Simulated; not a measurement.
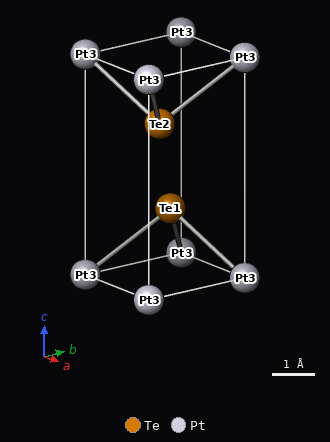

Fig. 1: The input geometry (ball-and-stick view of the cell of the calculation, seen slightly off an axis; atoms are numbered from 1 in the order of the input). Near neighbours in the crystal (not all of them lie inside the picture): Te has 3 Pt at 2.67 Å; Pt has 6 Te at 2.67 Å.

Run report: PtTe$_{2}$, single-point calculation

System: PtTe$_{2}$ (P-3m1, 3 atoms in the cell).
Method: DFT PBE+D3(BJ), scalar-relativistic, plane waves, PAW, no spin polarisation.

The structure derives from an entry of the Crystallography Open Database. It belongs to a series of runs on one base structure; here: band edges of the strained film's bulk. Figures and captions count atoms from 1; the log counts them from 0 in places.

## The program's output
```
Engine: dft, x86_64-unknown-linux-gnu
Pseudopotentials: kind: paw
Pseudopotential: Te, paw, valence charge 16, recommended cutoff 420 eV (normal), Te.paw
Pseudopotential: Pt, paw, valence charge 18, recommended cutoff 420 eV (normal), Pt.paw
Functional definition: PBE
  parameter kappa = 0.804
  parameter beta = 0.06672455060314922
  exchange = pbe_x(kappa = kappa, mu = beta*pi^2/3)
  correlation = pbe_c(beta = beta)
Crystal: 3 atoms, lattice volume = 69.786 Å³
Basis set: ecut = 420 eV, 1351 PW (Γ), exchange–correlation on 54×54×80 points (8 copies of the dense FFT grid, shifted against one another)
Bands: 30, of which v1, the nominal top of the filled ones, is band 25 counted from 1 (24 counted from 0)
Symmetry: 12 space group operations
Space group: P-3m1 (ITA 164), of the structure as read, at distance tolerance 4.1e-5 Å
k-points: 69 of 567
Non-local potential: Te, projectors of the file, l = 0: 2, l = 1: 2, l = 2: 2, l = 3: 2
Non-local potential: Pt, projectors of the file, l = 0: 3, l = 1: 2, l = 2: 2, l = 3: 1
PAW form: soft (Blöchl's): semilocal exchange-correlation on the pseudo side does not see the compensation charge
PAW one-centre angular grid: Te, 590 points (default); XC on 64 Gauss nodes
PAW one-centre angular grid: Pt, 590 points (default); XC on 64 Gauss nodes
Initial density: superposition of atomic densities (neutral atoms: chi_scale 0, normalization atom), corrected by the library's trained network
Initial wavefunctions: pseudopotential atomic-orbital guess
Functional: x = pbe(κ = 0.804, μ = 0.2195149727645171), c = pbe(β = 0.06672455060314922)
SCF iter   1: F=—  HF=-26485.578839 eV  |F-HF|=—  |Δ(HF+E_count)|=         —  Δρ=3.03e-3  dr2=5.94e-3  ethr=1.77e-3  ⟨swp⟩=6.2  Hψ=8817  notcnv=0
preconditioner: auto → Kerker (q_TF=auto, 2.581 Å⁻¹)  [metal: Δε(μ)=0.049 eV  Ē_g=9.164 eV  σ=0.100 eV  W_gap=0.27  n_scr=22 (ndim 8)  ℏωp=20.8 eV  f_vac=0.007  D(μ)=1.02/eV (n_scr^D=2)]
SCF iter   2: F=—  HF=-26485.578275 eV  |F-HF|=—  |Δ(HF+E_count)|=   5.64e-4  Δρ=1.42e-3  dr2=1.45e-3  ethr=1.19e-5  ⟨swp⟩=2.1  Hψ=3499  notcnv=0
SCF iter   3: F=—  HF=-26485.578259 eV  |F-HF|=—  |Δ(HF+E_count)|=   1.55e-5  Δρ=5.21e-4  dr2=3.13e-4  ethr=2.91e-6  ⟨swp⟩=2.5  Hψ=3164  notcnv=0
SCF iter   4: F=—  HF=-26485.578241 eV  |F-HF|=—  |Δ(HF+E_count)|=   1.77e-5  Δρ=1.45e-4  dr2=4.07e-5  ethr=6.25e-7  ⟨swp⟩=2.0  Hψ=2641  notcnv=0
SCF iter   5: F=—  HF=-26485.578241 eV  |F-HF|=—  |Δ(HF+E_count)|=   6.18e-7  Δρ=5.51e-5  dr2=3.72e-6  ethr=8.14e-8  ⟨swp⟩=2.0  Hψ=2605  notcnv=0
SCF iter   6: F=—  HF=-26485.578243 eV  |F-HF|=—  |Δ(HF+E_count)|=   1.69e-6  Δρ=2.15e-5  dr2=5.00e-7  ethr=7.44e-9  ⟨swp⟩=2.3  Hψ=3037  notcnv=0
SCF iter   7: F=-26485.578243 eV  HF=-26485.578243 eV  |F-HF|=2.42e-8  |Δ(HF+E_count)|=   3.68e-7  Δρ=5.38e-6  dr2=2.77e-8  ethr=2.00e-10  ⟨swp⟩=8.2  Hψ=9169  notcnv=0
SCF 1 converged in 7 iterations: F = -26485.578243 eV  dr2 = 2.77e-8
  greatest PAW one-centre occupation: 1.000 electrons in one spin orbital (limit 2), on the Pt atom at site 2 (counted from 0), in its partial waves of l = 0
```

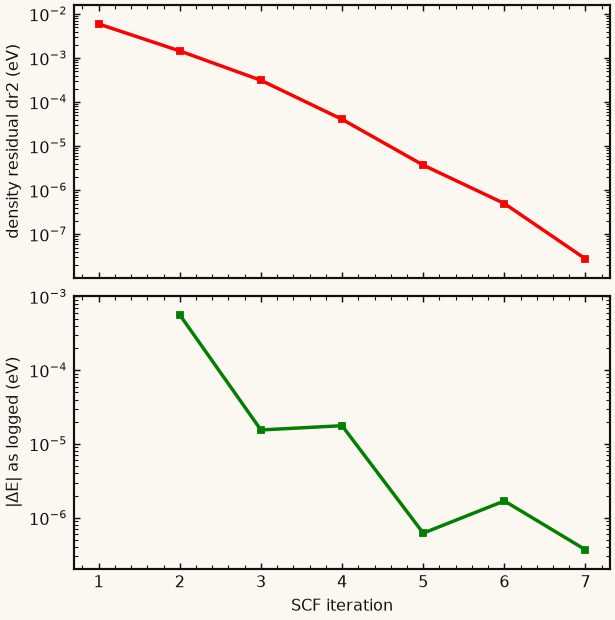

Fig. 2: Convergence of the self-consistent field: density residual dr2 and size of the energy change against the SCF iteration. The residual falls at every step.

```
SCF converged after 7 iterations
Free energy (F): -26485.578243 eV
Harris-Foulkes:  -26485.578243 eV  (|F-HF|=2.42e-8)
Internal energy: -26485.573107 eV  (E = F + TS)
E sigma→0 (E₀):  -26485.575675 eV
Entropy (-TS):   -0.005136 eV (-1.712 meV/atom)
Fermi energy:    14.781319 eV
--- Per-component energies (eV) ---
  E_band       = -652.295709
  E_kinetic    = 1004.725740
  E_local      = -4266.394573  (includes V_loc(G=0)·N_el)
  E_nonlocal   = -421.076371
  E_hartree    = 2297.663304
  E_xc         = -513.238348
  E_vxc        = -515.060883  (∫ρ·V_xc dr)
  E_paw        = -18779.535556  (= ΣΔE_a)
  E_vpaw       = -1049.820556  (= ΣTr[D̂ρ^β])
  E_aug_tail   = -0.000163  (compensation charges beyond the density's cutoff)
  E_ewald      = -5805.953720
  E_disp       = -1.763419  (pairwise vdW)
  E_smearing   = -0.005136  (= −TS)
  E_closure    = 0.000000  (closes the sum)
  Σ components = -26485.578243   (vs F -26485.578243, Δ=0.00e0)
--- Forces (eV/Å), atoms counted from 1 ---
  atom   1  Te    -0.00000000    -0.00000000    -0.00203148
  atom   2  Te     0.00000000     0.00000000     0.00203148
  atom   3  Pt     0.00000000     0.00000000     0.00000000
  max |Σ_I F_I| component: 1.73e-18 eV/Å
--- Stress (GPa, compression-positive) ---
        8.003143       0.000000       0.000000
        0.000000       8.003143       0.000000
        0.000000       0.000000       0.012820
  P = ⅓ Tr σ = 5.3397 GPa (53.397 kbar)
--- Band table (eV; the first three rows and the last of 69) ---
  k-point 0: bands = ["-84.3957", "-38.6747", "-38.6254", "-38.6254", "-22.8383", "-22.8383", "-22.8247", "-22.8210", "-22.8128", "-22.8128", "-22.8096", "-22.8096", "-22.8067", "-22.8067", "0.4404", "3.7833", "7.4715", "9.1654", "9.1654", "10.8978", "10.8978", "11.6702", "14.6538", "14.6538", "15.8700", "15.8700", "16.3294", "17.9421", "19.7783", "21.0945"]
  k-point 1: bands = ["-84.3957", "-38.6748", "-38.6255", "-38.6255", "-22.8373", "-22.8373", "-22.8250", "-22.8206", "-22.8142", "-22.8142", "-22.8087", "-22.8087", "-22.8072", "-22.8072", "0.5386", "3.4335", "7.9174", "9.1810", "9.1810", "10.8931", "10.8931", "11.6908", "14.4242", "14.4242", "15.7708", "16.1753", "16.1753", "18.0623", "20.2268", "21.0356"]
  k-point 2: bands = ["-84.3957", "-38.6748", "-38.6255", "-38.6255", "-22.8348", "-22.8348", "-22.8256", "-22.8200", "-22.8165", "-22.8165", "-22.8096", "-22.8096", "-22.8066", "-22.8066", "0.8294", "2.7103", "8.8709", "9.2168", "9.2168", "10.8835", "10.8835", "11.7596", "14.0693", "14.0693", "14.6318", "16.7389", "16.7389", "18.4637", "20.8045", "20.8045"]
  k-point 68: bands = ["-84.3956", "-38.6743", "-38.6298", "-38.6298", "-22.8329", "-22.8307", "-22.8307", "-22.8144", "-22.8120", "-22.8120", "-22.8087", "-22.8075", "-22.8075", "-22.8063", "3.0022", "3.0022", "8.5548", "8.5548", "8.7458", "10.2531", "10.5704", "10.5704", "11.2146", "12.0776", "12.0776", "17.0718", "17.0718", "20.4670", "21.1930", "21.1930"]
```

This output came from the following input.

## Input
```yaml
crystal:
  lattice:
    - [3.8668725603, 0.0, 0.0]
    - [-1.9334362801, 3.3488098704, 0.0]
    - [0.0, 0.0, 5.389131108]
  atoms:
    - { symbol: Te, position: [0.3333333333, 0.6666666667, 0.2721370318] }
    - { symbol: Te, position: [0.6666666667, 0.3333333333, 0.7278629682] }
    - { symbol: Pt, position: [0.0, 0.0, 0.0] }
basis:
  ecutwfc: 420
kpoints:
  mp_grid: { grid: [9, 9, 7] }
hamiltonian:
  xc: pbe
  dispersion: d3bj
scf:
  occupations: { method: gaussian, width: 0.1 }
output:
  forces: true
  stress: true
  eigenvalues: true
```

Run as:
```bash
dft run input.yaml --threads 4 --pin off --max-ram 10240MiB --backend cpu --events-out ev --progress --plain --runs-dir out
```

## Key numbers

```csv
quantity,value
outcome,converged
space group (tolerance 0.01 Å),P-3m1 (164)
electrons treated,50
free energy,−26485.5782 eV
Fermi energy,14.781 eV
gap on the k-point mesh,none (metallic)
pressure,5.34 GPa
largest force (length of the vector),0.002 eV/Å
hardware,"4 threads of Intel Xeon (Sapphire Rapids), 176 GiB of memory available, shared host"
wall time,2.2 s (CPU time 7.1 s)
peak memory,0.49 GiB
```

## Remarks

Spin–orbit coupling is left out, which matters for Pt.
